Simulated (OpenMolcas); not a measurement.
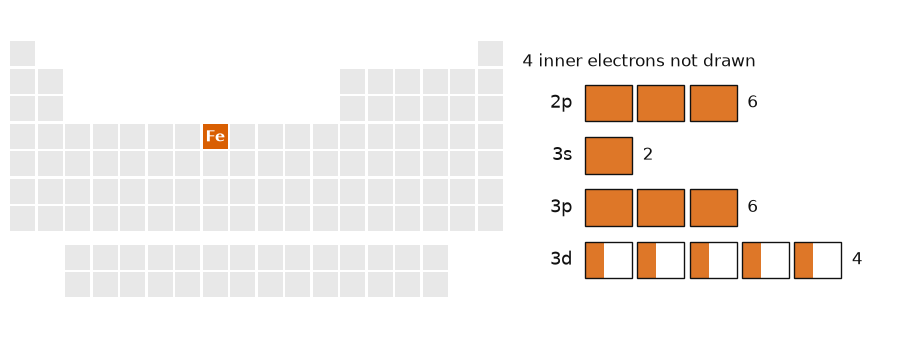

Left, the place of iron in the periodic table; right, the outer shells of the leading configuration of the lowest level: a box for each of the 2l + 1 orbitals, shaded by the share of the shell that is filled, with the electron count at the right.

**Run report: Fe⁴⁺, multiconfigurational calculation (part 1 of 2)**

- system: Fe⁴⁺, among 5 point charges of −1.5 e at 2.21 Å, square pyramid (C4v), axial distortion 0.99, whose field is part of the energies.
- method: state-averaged CASSCF, active space 4 electrons in the shell 3d, basis ANO-RCC-VDZP, DKH2 scalar Hamiltonian, spin-orbit coupling by RASSI with atomic mean-field integrals (OpenMolcas)

Results in brief:

- outcome: converged
- energy of the lowest spin-free term: −1274.70834 hartree
- energy of the lowest spin-orbit level: −1274.70978 hartree
- largest spread among components of a term: 0.0 cm⁻¹
- hardware: 1 thread of Intel Xeon (Sapphire Rapids), 10 GiB of memory available, shared host
- wall time: 25 s

Remarks:

Without dynamic correlation the splittings between terms come out too large, often by 20 to 50 %. Caveats: point charges lack covalency, field too small at true ligand charges; small active space favours high spin, ground spin may be wrong.

Input:
```
&GATEWAY
Coord
1

Fe 0.0 0.0 0.0
Basis=ANO-RCC-VDZP
Group=NoSym
NoMove
AngMom=0.0 0.0 0.0
AMFI
XField
5 Angstrom 0
2.210000 0.000000 0.000000 -1.500000
0.000000 2.210000 0.000000 -1.500000
-2.210000 0.000000 0.000000 -1.500000
0.000000 -2.210000 0.000000 -1.500000
0.000000 0.000000 2.187900 -1.500000
&SEWARD
&RASSCF
FileOrb=start.orb
Symmetry=1
Spin=5
nActEl=4 0 0
Inactive=9
Ras2=5
CIRoot=5 5 1
SDav=5
CIMx=300
Iter=120 100
PrWF=0.3
OrbListing=Nothing
MaxOrb=0
>>> COPY $Project.JobIph JOB001
&RASSCF
FileOrb=start.orb
Symmetry=1
Spin=3
nActEl=4 0 0
Inactive=9
Ras2=5
CIRoot=45 45 1
SDav=45
CIMx=300
Iter=120 100
PrWF=0.3
OrbListing=Nothing
MaxOrb=0
>>> COPY $Project.JobIph JOB002
&RASSCF
FileOrb=start.orb
Symmetry=1
Spin=1
nActEl=4 0 0
Inactive=9
Ras2=5
CIRoot=50 50 1
SDav=50
CIMx=300
Iter=120 100
PrWF=0.3
OrbListing=Nothing
MaxOrb=0
>>> COPY $Project.JobIph JOB003
&RASSI
NrOfJobIphs=3 5 45 50
1 2 3 4 5
1 2 3 4 5 6 7 8 9 10 11 12 13 14 15 16 17 18 19 20 21 22 23 24 25 26 27
28 29 30 31 32 33 34 35 36 37 38 39 40 41 42 43 44 45
1 2 3 4 5 6 7 8 9 10 11 12 13 14 15 16 17 18 19 20 21 22 23 24 25 26 27
28 29 30 31 32 33 34 35 36 37 38 39 40 41 42 43 44 45 46 47 48 49 50
IphNames
JOB001
JOB002
JOB003
EJob
SpinOrbit
DIPRint=1.0
SOCoupling=1000.0
Subsets=2
Property=9
'ANGMOM' 1 'ANGMOM' 2 'ANGMOM' 3 'MLTPL  1' 1 'MLTPL  1' 2 'MLTPL  1' 3
'AMFI' 1 'AMFI' 2 'AMFI' 3
SOProperty=3
'ANGMOM' 1 'ANGMOM' 2 'ANGMOM' 3
```

The file start.orb holds starting orbitals from an earlier step. A driver script formed the levels outside the program, from RASSI's spin-orbit matrix and the active-space energies, averaged over the components of each term or state.

Launched with:
```bash
OMP_NUM_THREADS=1 MOLCAS_MEM=1689 MOLCAS_PROJECT=a pymolcas a.inp > a.log  # once for each step of the input, in one work folder
```

Output (extracts):
```
--- SEWARD ---
Basis set label: FE.ANO-RCC...5S4P2D1F.

      Electronic valence basis set:
      ------------------
      Associated Effective Charge  26.000000 au
      Associated Actual Charge     26.000000 au
      Nuclear Model: Point charge

      Shell  nPrim  nBasis  Cartesian Spherical Contaminant
         s      21       5        X
         p      15       4        X
         d      10       2                 X
         f       6       1                 X
                  Relativistic Douglas-Kroll-Hess integrals:
                    - DKH order of Hamiltonian: 2
                    - DKH order of Properties : 0
                  Atomic mean-field integrals
--- RASSCF ---
Wave function specifications:
      -----------------------------

      Number of closed shell electrons          18
      Number of electrons in active shells       4
      Max number of holes in RAS1 space          0
      Max nr of electrons in RAS3 space          0
      Number of inactive orbitals                9
      Number of active orbitals                  5
      Number of secondary orbitals              20
      Spin quantum number                      2.0
      State symmetry                             1
Orbital specifications:
      -----------------------

      Symmetry species                           1
                                                 a
      Frozen orbitals                            0
      Inactive orbitals                          9
      Active orbitals                            5
      RAS1 orbitals                              0
      RAS2 orbitals                              5
      RAS3 orbitals                              0
      Secondary orbitals                        20
      Deleted orbitals                           0
      Number of basis functions                 34
      Number of CSFs                             5
      Number of root(s) required                 5
      Iter CI   SX   CI       RASSCF       Energy    max ROT     max BLB   max BLB  Level Ln srch  Step   QN
          iter iter root      energy       change     param      element    value   shift minimum  type update
 Nr of preliminary CI iterations:   1
      Total energies have been shifted. Add                -1000.00 au
        1   1    8    0  -274.10322599    0.00E+00   2.34E-01*   7  20 1 -6.53E-01*  0.00   0.00    SX    NO
        2   1    7    0  -274.68221973   -5.79E-01* -2.38E-02    9  22 1  2.38E-01*  0.00   0.00    SX    NO
        3   1    7    0  -274.69800739   -1.58E-02*  2.04E-02    7  20 1 -3.60E-02*  0.00   0.00    SX    NO
        4   1    6    0  -274.69966175   -1.65E-03* -8.72E-03    9  22 1  2.24E-02*  0.00   0.00    SX    NO
        5   1    6    0  -274.69999521   -3.33E-04*  2.84E-03    7  20 1 -9.86E-03*  0.00   0.68    QN   YES
        6   1    5    0  -274.70009341   -9.82E-05* -1.06E-04    7  20 1 -1.42E-04*  0.00   1.02    QN   YES
        7   1    5    0  -274.70009346   -5.15E-08* -4.84E-05   12  16 1  4.52E-05   0.00   0.82    QN   YES
        8   1    4    0  -274.70009346   -4.84E-09  -5.17E-06   12  16 1 -5.67E-06   0.00   0.91    QN   YES
      Convergence after  8 iterations
        9   1    4    0  -274.70009346   -1.00E-10  -5.17E-06    9  12 1  1.34E-06   0.00   0.91    QN   YES
      Natural orbitals and occupation numbers for root  1
      sym 1:   1.000000   1.000000   1.000000   1.000000   0.000000
      Natural orbitals and occupation numbers for root  2
      sym 1:  -0.000000   1.000000   1.000000   1.000000   1.000000
      Natural orbitals and occupation numbers for root  3
      sym 1:   1.000000   1.000000  -0.000000   1.000000   1.000000
::    RASSCF root number  1 Total energy:  -1274.70833721
::    RASSCF root number  2 Total energy:  -1274.70390886
::    RASSCF root number  3 Total energy:  -1274.69616764
::    RASSCF root number  4 Total energy:  -1274.69602680
::    RASSCF root number  5 Total energy:  -1274.69602680
--- RASSCF ---
Wave function specifications:
      -----------------------------

      Number of closed shell electrons          18
      Number of electrons in active shells       4
      Max number of holes in RAS1 space          0
      Max nr of electrons in RAS3 space          0
      Number of inactive orbitals                9
      Number of active orbitals                  5
      Number of secondary orbitals              20
      Spin quantum number                      1.0
      State symmetry                             1
Orbital specifications:
      -----------------------

      Symmetry species                           1
                                                 a
      Frozen orbitals                            0
      Inactive orbitals                          9
      Active orbitals                            5
      RAS1 orbitals                              0
      RAS2 orbitals                              5
      RAS3 orbitals                              0
      Secondary orbitals                        20
      Deleted orbitals                           0
      Number of basis functions                 34
      Number of CSFs                            45
      Number of root(s) required                45
      Iter CI   SX   CI       RASSCF       Energy    max ROT     max BLB   max BLB  Level Ln srch  Step   QN
          iter iter root      energy       change     param      element    value   shift minimum  type update
 Nr of preliminary CI iterations:   1
      Total energies have been shifted. Add                -1000.00 au
        1   1    7    0  -274.51345033    0.00E+00  -1.40E-02   11  24 1 -1.72E-02*  0.00   0.00    SX    NO
        2   1    6    0  -274.51426380   -8.13E-04* -4.37E-03    7  22 1 -1.37E-02*  0.00   0.00    SX    NO
        3   1    6    0  -274.51436434   -1.01E-04* -2.16E-03    7  22 1  5.18E-03*  0.00   0.00    SX    NO
        4   1    6    0  -274.51438472   -2.04E-05* -9.74E-04    7  22 1 -2.46E-03*  0.00   0.00    SX    NO
        5   1    6    0  -274.51438903   -4.31E-06* -3.06E-04    7  22 1  1.12E-03*  0.00   0.69    QN   YES
        6   1    4    0  -274.51439018   -1.15E-06*  4.36E-06   12  16 1  3.52E-06   0.00   1.00    QN   YES
        7   1    3    0  -274.51439018   -2.57E-11  -1.22E-06   12  16 1 -1.45E-06   0.00   0.74    QN   YES
      Convergence after  7 iterations
        8   1    3    0  -274.51439018   -2.73E-12  -1.22E-06    7  12 1 -3.36E-08   0.00   0.74    QN   YES
      Natural orbitals and occupation numbers for root  1
      sym 1:   0.919710   1.054679   0.226763   0.879138   0.919710
      Natural orbitals and occupation numbers for root  2
      sym 1:   1.041589   1.179489   0.227676   0.703098   0.848147
      Natural orbitals and occupation numbers for root  3
      sym 1:   1.041589   1.179489   0.703098   0.848147   0.227676
::    RASSCF root number  1 Total energy:  -1274.58305109
::    RASSCF root number  2 Total energy:  -1274.58297840
::    RASSCF root number  3 Total energy:  -1274.58297840
::    RASSCF root number  4 Total energy:  -1274.58228943
::    RASSCF root number  5 Total energy:  -1274.57964617
::    RASSCF root number  6 Total energy:  -1274.57957081
::    RASSCF root number  7 Total energy:  -1274.57957081
::    RASSCF root number  8 Total energy:  -1274.57947689
::    RASSCF root number  9 Total energy:  -1274.57838467
::    RASSCF root number 10 Total energy:  -1274.57465020
::    RASSCF root number 11 Total energy:  -1274.57465020
::    RASSCF root number 12 Total energy:  -1274.56630879
::    RASSCF root number 13 Total energy:  -1274.56630879
::    RASSCF root number 14 Total energy:  -1274.56629984
::    RASSCF root number 15 Total energy:  -1274.56273565
::    RASSCF root number 16 Total energy:  -1274.56190900
::    RASSCF root number 17 Total energy:  -1274.56190308
::    RASSCF root number 18 Total energy:  -1274.56190308
::    RASSCF root number 19 Total energy:  -1274.55849644
::    RASSCF root number 20 Total energy:  -1274.55767237
::    RASSCF root number 21 Total energy:  -1274.55767237
::    RASSCF root number 22 Total energy:  -1274.54949408
::    RASSCF root number 23 Total energy:  -1274.54787330
::    RASSCF root number 24 Total energy:  -1274.54775474
::    RASSCF root number 25 Total energy:  -1274.54775474
::    RASSCF root number 26 Total energy:  -1274.54733525
::    RASSCF root number 27 Total energy:  -1274.54704974
::    RASSCF root number 28 Total energy:  -1274.54410370
::    RASSCF root number 29 Total energy:  -1274.54410370
::    RASSCF root number 30 Total energy:  -1274.54395189
--- RASSCF ---
Wave function specifications:
      -----------------------------

      Number of closed shell electrons          18
      Number of electrons in active shells       4
      Max number of holes in RAS1 space          0
      Max nr of electrons in RAS3 space          0
      Number of inactive orbitals                9
      Number of active orbitals                  5
      Number of secondary orbitals              20
      Spin quantum number                      0.0
      State symmetry                             1
Orbital specifications:
      -----------------------

      Symmetry species                           1
                                                 a
      Frozen orbitals                            0
      Inactive orbitals                          9
      Active orbitals                            5
      RAS1 orbitals                              0
      RAS2 orbitals                              5
      RAS3 orbitals                              0
      Secondary orbitals                        20
      Deleted orbitals                           0
      Number of basis functions                 34
      Number of CSFs                            50
      Number of root(s) required                50
      Iter CI   SX   CI       RASSCF       Energy    max ROT     max BLB   max BLB  Level Ln srch  Step   QN
          iter iter root      energy       change     param      element    value   shift minimum  type update
 Nr of preliminary CI iterations:   1
      Total energies have been shifted. Add                -1000.00 au
        1   1    6    0  -274.42201552    0.00E+00  -5.33E-03   12  25 1 -6.74E-03*  0.00   0.00    SX    NO
        2   1    6    0  -274.42222760   -2.12E-04* -1.65E-03    7  22 1 -7.03E-03*  0.00   0.00    SX    NO
        3   1    6    0  -274.42225287   -2.53E-05* -8.19E-04    7  22 1  2.58E-03*  0.00   0.00    SX    NO
        4   1    6    0  -274.42225788   -5.02E-06* -3.66E-04    7  22 1 -1.22E-03*  0.00   0.00    SX    NO
        5   1    5    0  -274.42225891   -1.03E-06* -1.15E-04    7  22 1  5.49E-04*  0.00   0.69    QN   YES
        6   1    3    0  -274.42225918   -2.67E-07* -7.75E-07   12  16 1  6.67E-07   0.00   1.00    QN   YES
        7   1    2    0  -274.42225918    2.05E-12  -1.51E-07   12  16 1 -2.39E-07   0.00   0.20    QN   YES
      Convergence after  7 iterations
        8   1    2    0  -274.42225918   -2.96E-12  -1.51E-07   12  16 1 -6.46E-08   0.00   0.20    QN   YES
      Natural orbitals and occupation numbers for root  1
      sym 1:   1.165445   0.237117   0.624916   0.807077   1.165445
      Natural orbitals and occupation numbers for root  2
      sym 1:   1.200613   0.947814   1.036500   0.131078   0.683995
      Natural orbitals and occupation numbers for root  3
      sym 1:   0.131078   0.683995   0.947814   1.036500   1.200613
::    RASSCF root number  1 Total energy:  -1274.52489066
::    RASSCF root number  2 Total energy:  -1274.52454660
::    RASSCF root number  3 Total energy:  -1274.52454660
::    RASSCF root number  4 Total energy:  -1274.52410509
::    RASSCF root number  5 Total energy:  -1274.51974206
::    RASSCF root number  6 Total energy:  -1274.51915196
::    RASSCF root number  7 Total energy:  -1274.51915196
::    RASSCF root number  8 Total energy:  -1274.51760013
::    RASSCF root number  9 Total energy:  -1274.51729941
::    RASSCF root number 10 Total energy:  -1274.51515293
::    RASSCF root number 11 Total energy:  -1274.51475197
::    RASSCF root number 12 Total energy:  -1274.51472886
::    RASSCF root number 13 Total energy:  -1274.51472886
::    RASSCF root number 14 Total energy:  -1274.51114345
::    RASSCF root number 15 Total energy:  -1274.51114345
::    RASSCF root number 16 Total energy:  -1274.51049595
::    RASSCF root number 17 Total energy:  -1274.50975527
::    RASSCF root number 18 Total energy:  -1274.50810285
::    RASSCF root number 19 Total energy:  -1274.50602481
::    RASSCF root number 20 Total energy:  -1274.50475246
::    RASSCF root number 21 Total energy:  -1274.50475246
::    RASSCF root number 22 Total energy:  -1274.50388160
::    RASSCF root number 23 Total energy:  -1274.47804325
::    RASSCF root number 24 Total energy:  -1274.46528669
::    RASSCF root number 25 Total energy:  -1274.46182020
::    RASSCF root number 26 Total energy:  -1274.46182020
::    RASSCF root number 27 Total energy:  -1274.46161674
::    RASSCF root number 28 Total energy:  -1274.45726862
::    RASSCF root number 29 Total energy:  -1274.42964239
::    RASSCF root number 30 Total energy:  -1274.42801404
```

(Continued in part 2.)
